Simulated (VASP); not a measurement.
# Nb3Sn: pressure against volume, fitted and tested on a withheld row

System: Nb3Sn, 6 Nb and 2 Sn in the cell, space group Pm-3n. From the study “Nb3Sn with PBEsol: from relaxation to properties”.

Method: PBEsol; plane waves and PAW (Nb_sv, Sn_d) (VASP 6.6.1). Settings shared by all rows: PAW datasets (Nb_sv, Sn_d), PAW release PBE 64, 4×4×4 k-mesh, ENCUT 400 eV, ISMEAR 1, SIGMA 0.2 eV. Spin-orbit coupling is left out, and with elements this heavy it would split and shift bands near the Fermi level. The k-sampling is coarse for a metal, so the Fermi level, pressures and the shape of the cell carry errors. Modes at Γ alone can't show that the crystal is stable at other wave vectors. No search among competing phases was made, and a listed structure need not be the one stable at ambient conditions. All values are for a static lattice at zero temperature.

Each row is one run; the cell is scaled evenly and the fractional positions agree within 0.0002.

Results; the value marked ? is withheld:

| volume (Å³/atom) | pressure (GPa) |
| --- | --- |
| 17.002 | 12.30 |
| 17.363 | 7.75 |
| 17.725 | 3.64 |
| 18.087 | -0.06 |
| 18.448 | -3.41 |
| 18.81 | ? |
| 19.172 | -9.18 |

Q: Fit the rows given and predict the pressure at volume = 18.81 Å³/atom.

**Law.** The bulk modulus is B = −dP/d ln V, and it changes with volume, so the pressure is fitted as a parabola in u = ln(V/18.087). In symbols, P = c0 + c1 u + c2 u², with pressure in GPa.

**Fit.** Least squares on 6 rows gives c0 = -0.071742, c1 = -177.261 and c2 = 362.196.

| volume (Å³/atom) | u | computed | fit | computed − fit |
| --- | --- | --- | --- | --- |
| 17.002 | -0.061862 | 12.30 | 12.280 | 0.020 |
| 17.363 | -0.040852 | 7.75 | 7.774 | -0.024 |
| 17.725 | -0.020217 | 3.64 | 3.660 | -0.020 |
| 18.087 | 0 | -0.06 | -0.072 | 0.012 |
| 18.448 | 0.019763 | -3.41 | -3.433 | 0.023 |
| 19.172 | 0.058257 | -9.18 | -9.169 | -0.011 |

At V = 18.087, where u = 0, the slope gives B = −dP/d ln V = 177 GPa. The fit crosses zero pressure at u = -4.0e-4, V = 18.08 Å³/atom.

The printed pressures lie about 0.73 GPa under −dE/dV of the same runs, a sign of an unconverged basis, so the zero of this fit need not be the minimum of the energy.

**Prediction.** At volume = 18.81 Å³/atom, u = 0.039195, so the law predicts -6.463 GPa. The computed value is -6.45 GPa, 0.013 above the prediction (0.2 % of it). The row lies between fitted rows, so this is an interpolation. The miss is smaller than the rms residual of the fit, 0.019.

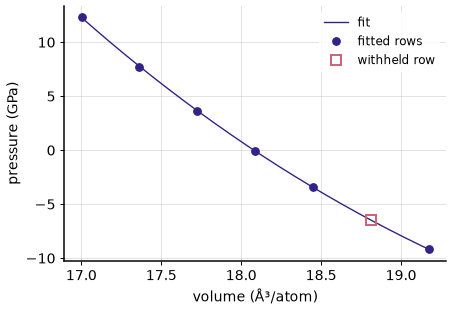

The rows, the fitted law and the withheld row.

Wall times in the study that this comes from, which may hold more runs than are used here (VASP, SCF, PBEsol, Nb3Sn, 8 atoms, k-mesh 4×4×4, cutoff 400 eV): 6 runs, 27 to 30 s each, on 4 MPI ranks of AMD EPYC 7R32 (Zen 2), shared host.

[Hosts, paths, dates, database ids (printed as entryN), source tags and the programs' standing remarks are cut or masked in the printed files.]

[A measured line is paired with the nearest computed mode of its activity, which favours agreement.]

[In band tables of VASP the shares of atoms and orbitals are scaled to a sum of 1 inside the atoms' spheres.]
